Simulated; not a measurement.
# Run report: WSeS, single-point calculation

System: WSeS (P3m1, 6 atoms in the cell).
Method: DFT PBE, scalar-relativistic, plane waves, PAW, spin-polarised.

The structure derives from a Materials Project entry. It belongs to a series of runs on one base structure; here: atom 6 (W) moved 0.05 A along z. Figures and captions count atoms from 1; the log counts them from 0 in places.

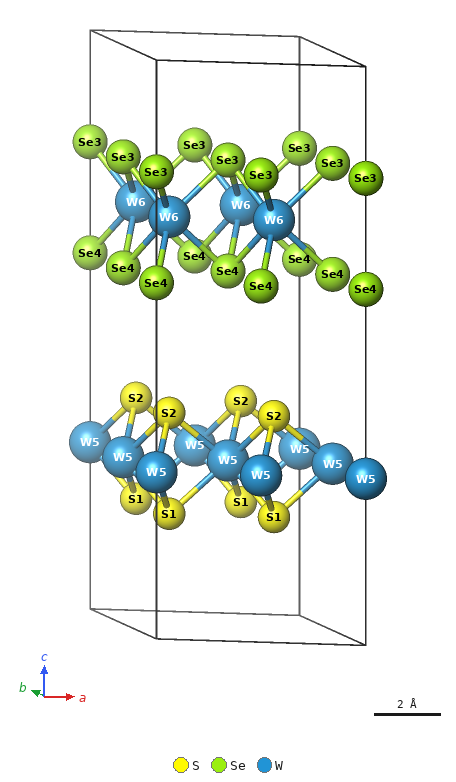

Fig. 1: The input geometry (ball-and-stick view of the 2 × 2 repeat of the cell, with the vacuum cut short, seen slightly off an axis; atoms are numbered from 1 in the order of the input). An atom can appear more than once, as a periodic image.

Input:
```yaml
crystal:
  lattice:
    - [3.2511407295, 0.0, 0.0]
    - [-1.6255703648, 2.815570463, 0.0]
    - [0.0, 0.0, 23.1327153052]
  atoms:
    - { symbol: S, position: [0.3333333333, 0.6666666667, 0.0713768428] }
    - { symbol: S, position: [0.3333333333, 0.6666666667, 0.2053336582] }
    - { symbol: Se, position: [0.0, 0.0, 0.5371934984] }
    - { symbol: Se, position: [0.0, 0.0, 0.3898324108] }
    - { symbol: W, position: [0.0, 0.0, 0.1383519916], spin: 0.05 }
    - { symbol: W, position: [0.3333333333, 0.6666666667, 0.4656770292], spin: 0.05 }
basis:
  ecutwfc: 420
  ecutrho_ratio: 4
kpoints:
  mp_grid: { grid: [10, 10, 2] }
hamiltonian:
  xc: pbe
scf:
  occupations: { method: gaussian, width: 0.05 }
  lower_state_search: "off"
output:
  forces: true
  stress: true
  eigenvalues: true
  populations: true
  write_density: true
  write_potential: true
  elf: true
  volumetric_format: npy
magnetization:
  spin_polarized: true
checkpoint:
  read: start.run
  write: ck
  compress: false
  write_wavefunctions: false
  write_every: 100000
```

Run as:
```bash
dft run input.yaml --threads 4 --pin off --max-ram 7168MiB --backend cpu --events-out ev --progress --plain --runs-dir out
```

Log:
```
Warning: checkpoint.read: the run can stay near the saved state's solution: 1 site(s) moved relative to the saved geometry (max |Δs| = 2.161e-3 fractional); the SCF starts from the saved state under `checkpoint.density_extrapolation: transplant`, in force with no word given. A run without `checkpoint.read` takes nothing of the state. A lower free energy from it at the same positions (and U, V and field ramp, if any) shows a solution that this start missed, and an equal or higher one rules none out (checkpoint.read, Limitations, in the input reference)
Engine: dft, x86_64-unknown-linux-gnu
Pseudopotentials: kind: paw
Pseudopotential: S, paw, valence charge 6, recommended cutoff 420 eV (normal), S.paw
Pseudopotential: Se, paw, valence charge 16, recommended cutoff 420 eV (normal), Se.paw
Pseudopotential: W, paw, valence charge 14, recommended cutoff 420 eV (normal), W.paw
Functional definition: PBE
  parameter kappa = 0.804
  parameter beta = 0.06672455060314922
  exchange = pbe_x(kappa = kappa, mu = beta*pi^2/3)
  correlation = pbe_c(beta = beta)
Crystal: 6 atoms, lattice volume = 211.753 Å³
Basis set: ecut = 420 eV, 4181 PW (Γ), exchange–correlation on 48×48×320 points (8 copies of the dense FFT grid, shifted against one another)
Bands: 44, of which v1, the nominal top of the filled ones, is band 36 counted from 1 (35 counted from 0)
Symmetry: 6 space group operations
Space group: P3m1 (ITA 156), of the structure as read, at distance tolerance 6.0e-5 Å
Magnetic group: BNS 156.49 (UNI 1279), of the structure as read, at distance tolerance 6.0e-5 Å
k-points: 28 of 200 (time reversal used)
Non-local potential: S, projectors of the file, l = 0: 2, l = 1: 2, l = 2: 2
Non-local potential: Se, projectors of the file, l = 0: 2, l = 1: 2, l = 2: 3, l = 3: 1
Non-local potential: W, projectors of the file, l = 0: 3, l = 1: 2, l = 2: 2, l = 3: 1
PAW form: soft (Blöchl's): semilocal exchange-correlation on the pseudo side does not see the compensation charge
PAW one-centre angular grid: S, 110 points (default); XC on 64 Gauss nodes
PAW one-centre angular grid: Se, 590 points (default); XC on 64 Gauss nodes
PAW one-centre angular grid: W, 590 points (default); XC on 64 Gauss nodes
Initial density: read from a saved state, or passed on in memory by an earlier SCF of this step, an earlier step, the calling program or the single point that the run made first, carried with its atoms to this geometry
Starting moments: Σ|m| = 0.1 μB on 2 of 6 sites; this step starts from the density that it was given
Initial wavefunctions: pseudopotential atomic-orbital guess
Functional: x = pbe(κ = 0.804, μ = 0.2195149727645171), c = pbe(β = 0.06672455060314922)
iter 1 solved again at ethr=1.30e-5 eV; its pass at ethr=3.10e-3 eV (dr2=9.35e-3 eV) is discarded
SCF iter   1: F=—  HF=-33515.990735 eV  |F-HF|=—  |Δ(HF+E_count)|=         —  Δρ=7.95e-4 (↑7.95e-4 ↓7.93e-4)  dr2=9.27e-3  dr2_m=5.06e-6  M=0.000 μB ∫|m|=0.000 μB  β_m=0.30  ethr=1.30e-5  ⟨swp⟩=2.9  Hψ=15782  notcnv=0
preconditioner: auto → Resta (q_TF=auto, 2.279 Å⁻¹)  ε∞=4.3  [insulator: Δε(μ)=1.109 eV  Ē_g=8.429 eV  σ=0.050 eV  W_gap=1.00  n_scr=34 (ndim 8)  ℏωp=15.3 eV  f_vac=0.450  D(μ)=0.00/eV (n_scr^D=0)  ε∞_Penn≈4.3  vacuum switching on, ρ_ref=5.2e-3 e/Å³]
spin=Collinear: Resta preconditioning applied to the charge; magnetization (m = ρ↑ − ρ↓) channel mixes plain (no charge-response kernel on spin).
SCF iter   2: F=—  HF=-33515.989881 eV  |F-HF|=—  |Δ(HF+E_count)|=   8.54e-4  Δρ=5.14e-4 (↑5.14e-4 ↓5.08e-4)  dr2=1.41e-3  dr2_m=2.69e-6  M=0.000 μB ∫|m|=0.000 μB  β_m=0.40  ethr=1.29e-5  ⟨swp⟩=2.0  Hψ=2600  notcnv=0
SCF iter   3: F=—  HF=-33515.989828 eV  |F-HF|=—  |Δ(HF+E_count)|=   5.30e-5  Δρ=2.71e-4 (↑2.71e-4 ↓2.67e-4)  dr2=3.34e-4  dr2_m=7.38e-7  M=0.000 μB ∫|m|=0.000 μB  β_m=0.57  ethr=1.96e-6  ⟨swp⟩=2.0  Hψ=3165  notcnv=0
SCF iter   4: F=—  HF=-33515.989848 eV  |F-HF|=—  |Δ(HF+E_count)|=   2.05e-5  Δρ=6.39e-5 (↑6.34e-5 ↓6.39e-5)  dr2=5.87e-5  dr2_m=2.13e-8  M=0.000 μB ∫|m|=0.000 μB  β_m=0.54  ethr=4.63e-7  ⟨swp⟩=2.0  Hψ=3622  notcnv=0
SCF iter   5: F=—  HF=-33515.989753 eV  |F-HF|=—  |Δ(HF+E_count)|=   9.51e-5  Δρ=2.43e-5 (↑2.43e-5 ↓2.39e-5)  dr2=6.06e-6  dr2_m=8.11e-10  M=0.000 μB ∫|m|=0.000 μB  β_m=0.73  ethr=8.15e-8  ⟨swp⟩=2.0  Hψ=2914  notcnv=0
SCF iter   6: F=—  HF=-33515.989755 eV  |F-HF|=—  |Δ(HF+E_count)|=   1.82e-6  Δρ=9.54e-6 (↑9.37e-6 ↓9.54e-6)  dr2=2.44e-6  dr2_m=1.26e-10  M=0.000 μB ∫|m|=0.000 μB  β_m=0.65  ethr=8.42e-9  ⟨swp⟩=2.0  Hψ=4081  notcnv=0
SCF iter   7: F=—  HF=-33515.989755 eV  |F-HF|=—  |Δ(HF+E_count)|=   5.51e-8  Δρ=4.17e-6 (↑4.08e-6 ↓4.17e-6)  dr2=3.44e-7  dr2_m=1.03e-10  M=0.000 μB ∫|m|=0.000 μB  β_m=0.69  ethr=3.39e-9  ⟨swp⟩=2.0  Hψ=3291  notcnv=0
SCF iter   8: F=-33515.989755 eV  HF=-33515.989755 eV  |F-HF|=1.28e-8  |Δ(HF+E_count)|=   9.13e-8  Δρ=1.60e-6 (↑1.60e-6 ↓1.59e-6)  dr2=5.09e-8  dr2_m=1.30e-11  M=0.000 μB ∫|m|=0.000 μB  ethr=1.39e-10  ⟨swp⟩=12.0  Hψ=17887  notcnv=0
WARN: the starting moments were not kept: the SCF closed with an absolute magnetisation of 1.6e-6 μB, where they sum to 0.1 μB in size (2 sites). That is at most 0.1 of that sum. Measured as dr2_m measures the in/out step, that magnetisation stands 2.4e-13 eV from none, at or under the dr2_threshold of 1.0e-7 eV: it is no larger than a step whose dr2_m would equal this threshold. The system may hold no moment; this SCF shows only that its start led to no more than that. This SCF took its magnetisation from a saved state (the deck's checkpoint.read, a session's seed or a resume), or from the single point or search that the run made first, and not from the starting moments. Where the run's atoms have moved since that state, how it is taken is a key of its own (checkpoint.density_extrapolation: follow_atoms, where typed, takes the whole of its magnetisation to them with its atoms, but for some exceptions; the density_extrapolation keyword of a session's seed is the same key). To be rid of a resumed run's state, run its deck in a fresh run directory. To be rid of the state of a single point that the run made first, give starting moments in the input or, where a deck that gives them still makes one, type scf.lower_state_search: off. To try another start, run it without that state.
SCF 1 converged in 8 iterations: F = -33515.989755 eV  dr2 = 5.09e-8
  greatest PAW one-centre occupation: 1.000 electrons in one spin orbital (limit 2), on the Se atom at site 2 (counted from 0), in its partial waves of l = 2
```

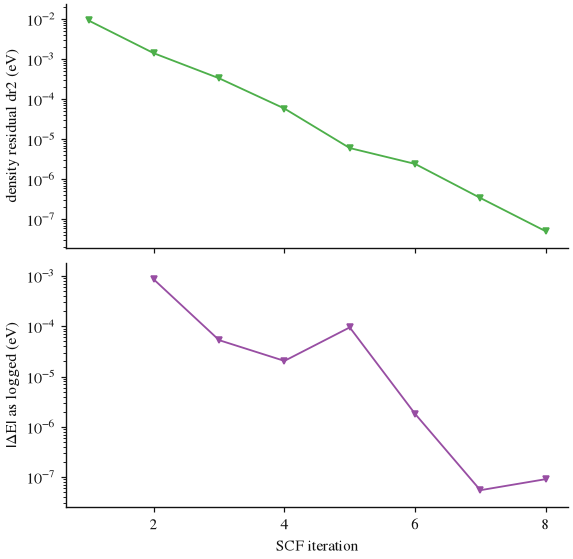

Fig. 2: Convergence of the self-consistent field: density residual dr2 and size of the energy change against the SCF iteration. The residual falls at every step.

```
WARN: The output density's exchange-correlation potential varies sharply where the density is thin. Do not read a vacuum level from v_tot or v_xc, or from such a field of the output density. On a cell that repeats whose density bears no net charge and no dipole along the vacuum's axis use v_es (v_loc + v_h of the components); under efield.dipole_correction with no amplitude use v_es + v_field, which holds any external_charges[].barrier, or the levels of the report's work_function block, which leave it out; under a non-zero efield.amplitude the vacuum is tilted and has no level; on a cell that repeats and bears such a dipole with no correction it is tilted too, and efield.dipole_correction with no amplitude gives each side of its ramp a level where efield: is served; in a cell that repeats whose density bears a net charge (total_charge, or a fill off its count) it is curved and has none; of a slab under crystal.periodic whose density bears no net charge use v_es, which has a level on each side, short of where the two are joined; of another it falls or rises all the way out and has none; of a slab beside external_charges read slab_vacuum_level instead, which it has where they leave it neutral. The grid or the basis barely resolves most such structure, and the values can differ between equally converged runs; as a rule a tighter scf.convergence.dr2_threshold does not remove it. Where the density itself ripples (under the LDA too) a higher basis.ecutwfc lessens it. The files hold the spikes' plane waves up to the density's cutoff. Files: v_tot_of_output_density and the like, and their columns of v_z.tsv (output.write_potential); v_xc_of_output_density and the like, and their columns of v_comp_z.tsv (output.write_potential_components). Measured: with its Gaussian average of σ = 0.25 Å subtracted twice, the exchange-correlation potential is over 0.1 eV at 501 of the grid points where the equally averaged density (valence and model cores) is under 1e-3 e/Å³, and 0.486 eV at the most among them, at an averaged density of 1.2e-7 e/Å³. The input density's (outcome.potential() and, of a run that writes arrays, v_tot and v_xc) is over 0.1 eV, so measured, at 6 points of its own thin density, 0.100 eV at the most. See output.write_potential in the manual, Limitations
SCF converged after 8 iterations
Magnetization: 0.0000 μB (36.0000 up, 36.0000 down)
Absolute magnetization: 0.0000 μB (∫|ρ↑−ρ↓|, with the PAW one-centre terms)
Spin contamination: 0.0000 ħ² per cell (⟨S²⟩ above its minimum at these occupations)
Per-site moments (μB) at R_I (Å): [(-1.139065939161407e-8, 1.003968450671585), (1.1819630709038535e-8, 1.004008042754624), (-1.1005582444339172e-7, 1.032094936236127), (2.5158854698722205e-7, 1.0598559101125302), (9.920103596117112e-9, 1.003968450671585), (-5.9546145096891946e-8, 1.032094936236127)]
Free energy (F): -33515.989755 eV
Harris-Foulkes:  -33515.989755 eV  (|F-HF|=1.28e-8)
Internal energy: -33515.989755 eV  (E = F + TS)
E sigma→0 (E₀):  -33515.989755 eV
Fermi energy:    4.717747 eV
--- Per-component energies (eV) ---
  E_band       = -1606.375376
  E_kinetic    = 1352.597516
  E_local      = -46769.388471  (includes V_loc(G=0)·N_el)
  E_nonlocal   = -1132.751833
  E_hartree    = 22807.949526
  E_xc         = -937.300033
  E_vxc        = -849.907124  (∫ρ·V_xc dr)
  E_paw        = -22148.499865  (= ΣΔE_a)
  E_vpaw       = 177.157387  (= ΣTr[D̂ρ^β])
  E_aug_tail   = -0.001335  (compensation charges beyond the density's cutoff)
  E_ewald      = 13311.404740
  E_smearing   = -0.000000  (= −TS)
  E_closure    = 0.000000  (closes the sum)
  Σ components = -33515.989755   (vs F -33515.989755, Δ=0.00e0)
--- Forces (eV/Å), atoms counted from 1 ---
  atom   1  S      0.00000000    -0.00000000    -0.00034813
  atom   2  S      0.00000000    -0.00000000    -0.00015186
  atom   3  Se     0.00000000    -0.00000000     0.76669868
  atom   4  Se     0.00000000     0.00000000     0.67737768
  atom   5  W     -0.00000000     0.00000000     0.00040482
  atom   6  W     -0.00000000    -0.00000000    -1.44402690
  max |Σ_I F_I| component: 4.57e-5 eV/Å
--- Stress (GPa, compression-positive) ---
        0.061752       0.000000      -0.000000
        0.000000       0.061752       0.000000
       -0.000000       0.000000       0.060904
  P = ⅓ Tr σ = 0.0615 GPa (0.615 kbar)
--- Band table (eV; the first three rows and the last of 56) ---
  k-point 0 ↑: bands = ["-70.5168", "-69.6203", "-43.2486", "-43.2486", "-43.2204", "-43.2204", "-43.2133", "-43.2133", "-43.1984", "-43.1945", "-43.1945", "-43.1847", "-34.7456", "-34.6600", "-34.6600", "-33.9303", "-33.7556", "-33.7556", "-11.0322", "-10.5854", "-9.3927", "-9.3671", "-2.5801", "-2.0320", "0.5575", "0.5575", "1.5557", "1.7570", "1.7570", "1.9777", "2.0845", "2.0845", "3.2905", "3.2905", "3.6565", "3.8439", "6.2509", "6.2509", "6.4659", "6.4659", "7.2987", "7.2987", "7.6098", "7.6098"]
  k-point 1 ↑: bands = ["-70.5168", "-69.6203", "-43.2486", "-43.2486", "-43.2204", "-43.2204", "-43.2133", "-43.2133", "-43.1984", "-43.1945", "-43.1945", "-43.1847", "-34.7456", "-34.6600", "-34.6600", "-33.9304", "-33.7556", "-33.7556", "-11.0322", "-10.5854", "-9.3927", "-9.3671", "-2.5802", "-2.0320", "0.5575", "0.5575", "1.5557", "1.7570", "1.7570", "1.9776", "2.0845", "2.0845", "3.2905", "3.2905", "3.6566", "3.8438", "6.2509", "6.2509", "6.4659", "6.4659", "7.2987", "7.2987", "7.6098", "7.6098"]
  k-point 2 ↑: bands = ["-70.5157", "-69.6192", "-43.2486", "-43.2481", "-43.2204", "-43.2200", "-43.2135", "-43.2134", "-43.1981", "-43.1947", "-43.1945", "-43.1845", "-34.7410", "-34.6858", "-34.6661", "-33.9252", "-33.7811", "-33.7615", "-10.8823", "-10.4294", "-9.3376", "-9.2869", "-2.4017", "-1.8296", "0.1713", "0.7043", "0.9803", "1.5277", "1.5303", "1.7312", "2.1827", "2.2238", "3.0448", "3.1929", "3.5794", "3.7811", "6.1421", "6.1714", "6.3311", "6.5360", "6.7978", "7.1542", "7.2537", "7.7073"]
  k-point 27 ↓: bands = ["-70.5033", "-69.6068", "-43.2465", "-43.2449", "-43.2185", "-43.2171", "-43.2152", "-43.2144", "-43.1961", "-43.1957", "-43.1956", "-43.1820", "-34.8707", "-34.8135", "-34.6921", "-33.9631", "-33.9069", "-33.8701", "-8.8984", "-8.6419", "-8.2717", "-8.0471", "-1.9511", "-1.8326", "-1.2077", "-1.0648", "-0.6446", "-0.2538", "0.1216", "0.3486", "0.6020", "0.8723", "1.4152", "1.9037", "3.3397", "4.1751", "5.2603", "6.2662", "6.9592", "7.0907", "7.2231", "7.7039", "8.6170", "9.3003"]
--- Löwdin populations: 6 sites ---
  site symbol       q [e]    m [muB]
     0      S      6.1341    -0.0000
     1      S      6.1354     0.0000
     2     Se     16.0700    -0.0000
     3     Se     16.0978     0.0000
     4      W     13.4946     0.0000
     5      W     13.6221    -0.0000
  spilling = 0.006196 (of n_electrons = 72.000000)
```

File populations.tsv:
```
# site	symbol	l	j	q_up	q_dn
# orbitals = lowdin
# n_electrons = 72.000000
# spilling = 0.006196
0	S	0_3S	-	0.894595	0.894595
0	S	1_3P	-	2.172435	2.172435
1	S	0_3S	-	0.894636	0.894636
1	S	1_3P	-	2.173042	2.173042
2	Se	0_4S	-	0.909343	0.909343
2	Se	1_4P	-	2.125735	2.125735
2	Se	2_3D	-	4.999901	4.999901
3	Se	0_4S	-	0.920988	0.920988
3	Se	1_4P	-	2.128014	2.128014
3	Se	2_3D	-	4.999914	4.999914
4	W	0_5S	-	0.989743	0.989743
4	W	0_6S	-	0.302905	0.302905
4	W	1_5P	-	2.997888	2.997888
4	W	2_5D	-	2.456744	2.456744
5	W	0_5S	-	0.989528	0.989528
5	W	0_6S	-	0.303283	0.303283
5	W	1_5P	-	2.998359	2.998359
5	W	2_5D	-	2.519882	2.519882
```

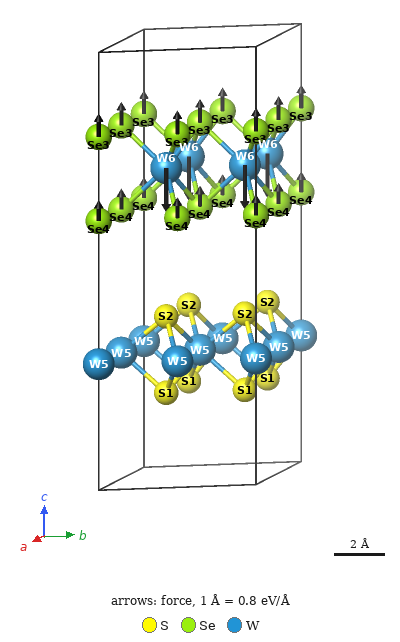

Fig. 3: Forces on the atoms as black arrows (ball-and-stick view of the 2 × 2 repeat of the cell, with the vacuum cut short, seen slightly off an axis; atoms are numbered from 1 in the order of the input). The largest act on W6 (1.44 eV/Å); Se3 (0.77 eV/Å); Se4 (0.68 eV/Å). The geometry is not a stationary point of this energy.

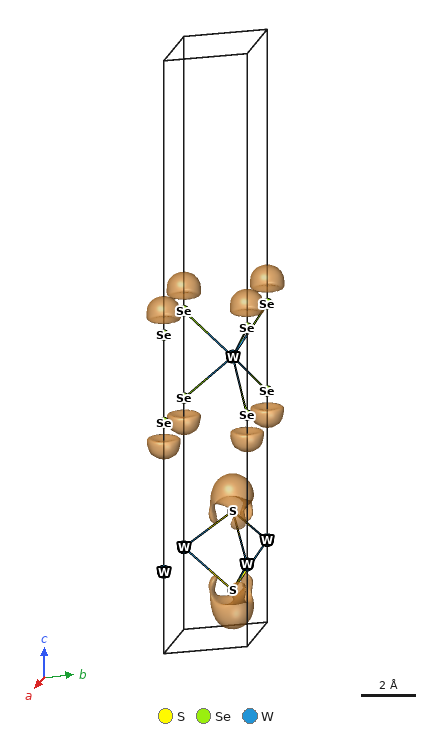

Fig. 4: Isosurface of the electron localisation function at 0.85 (orange), seen at an oblique angle. Core shells and regions of very low density are left out. Sticks mark near contacts. The outline is the cell set on symmetry axes. Profiles from the grid: W–S (2.43 Å): the ELF is about 0.50 at the midpoint. W–Se (2.50 Å): the ELF is about 0.55 at the midpoint. In a PAW calculation such maps are meaningful between the atoms, not at the nuclei.

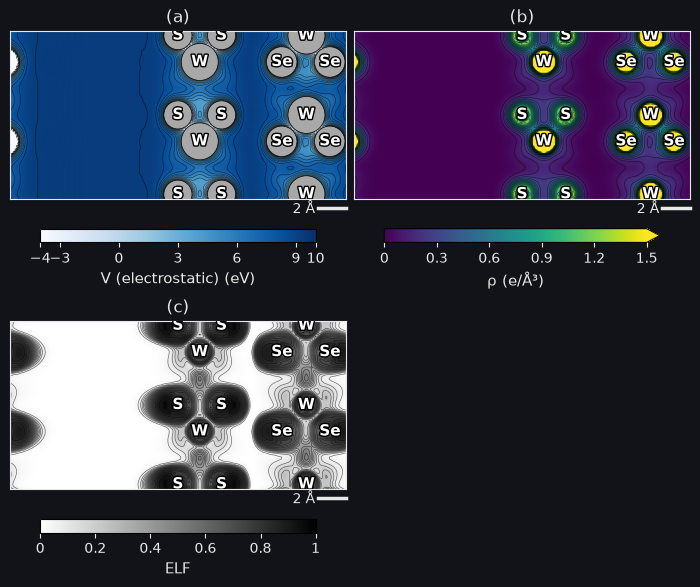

Fig. 5: (a) electrostatic potential (local pseudopotential plus Hartree) felt by an electron; (b) valence pseudo-density; (c) ELF on the (110) plane of the conventional cell. Grey discs, where drawn, cover atomic cores. The section cuts through S, Se and W sites. W–S (2.43 Å): ρ at the midpoint is about 0.6 e/Å³; the ELF is about 0.50 at the midpoint. W–Se (2.50 Å): ρ is about 0.58 e/Å³ halfway; the ELF is about 0.55 at the midpoint. W–Se (2.57 Å): ρ at the midpoint is about 0.52 e/Å³; the ELF is about 0.55 at the midpoint. The density dies away to nearly zero in the voids. The ELF has a maximum of about 0.50 in the space between the atoms. The strong features right at W lie inside the PAW spheres (semicore, d or f shells) and say nothing about bonding. Outside the cores the potential energy rises away from the atoms and is highest about 3.1 Å from the nearest atoms; outside the discs it spans about 12 eV, and its zero is arbitrary.

Key numbers:

| quantity | value |
| --- | --- |
| outcome | converged |
| space group (tolerance 0.01 Å) | P3m1 (156) |
| electrons treated | 72 |
| free energy | −33515.9898 eV |
| Fermi energy | 4.718 eV |
| gap on the k-point mesh | 1.09 eV |
| net moment of the cell | 0.00 μB |
| integrated absolute moment | 0.00 μB |
| pressure | 0.06 GPa |
| largest force (length of the vector) | 1.444 eV/Å |
| hardware | 4 threads of Intel Xeon @ 2.50GHz (Skylake/Cascade Lake), 32 GiB of memory available, shared host |
| wall time | 14 s (CPU time 52 s) |
| peak memory | 0.86 GiB |

The program warns: some starting moments were not kept; the exchange-correlation potential is rough where the density is thin. Spin–orbit coupling is left out, which matters for W.
